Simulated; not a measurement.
# Relaxation around In on the Ga site in GaP

In on the Ga site in GaP, a crystal with space group F4̄3m: charge state −1, in a supercell of 54 atoms whose total spin moment was set to 1 μB. The atoms were relaxed with r²SCAN.

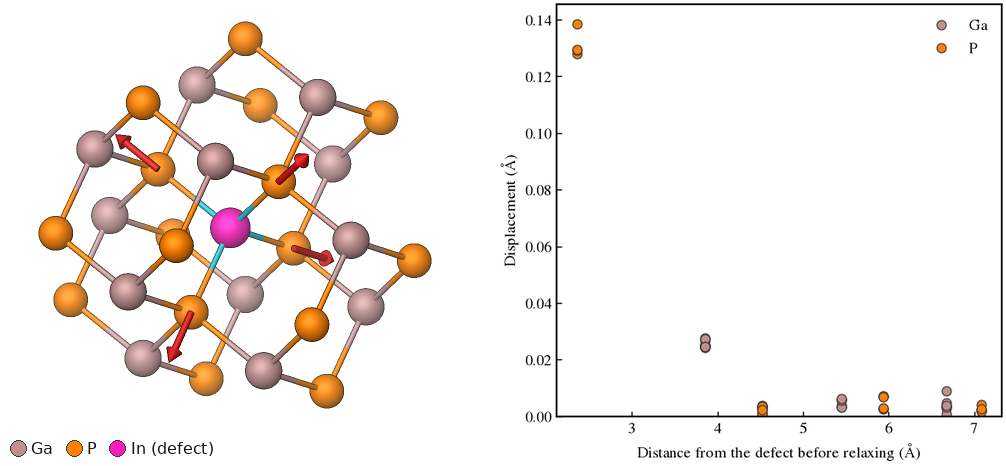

Left: the surroundings of the defect before relaxing, with arrows 11 times as long as the displacements. Right: how far each other atom moves.

The nearest neighbours of the In atom are four P. Their distance from it grows from 2.36 to 2.49 Å on average. The largest displacement of another atom is 0.14 Å; beyond 5.8 Å, half the shortest distance between a defect and its periodic image, no atom moves by more than 0.01 Å.

Measured cost: 24 min on 4 threads of Arm Neoverse V1, shared host (relaxation of atoms, r2SCAN, spin-polarised, InGa26P27, 54 atoms, charge -1, k-mesh 2×2×2, cutoff 500 eV).
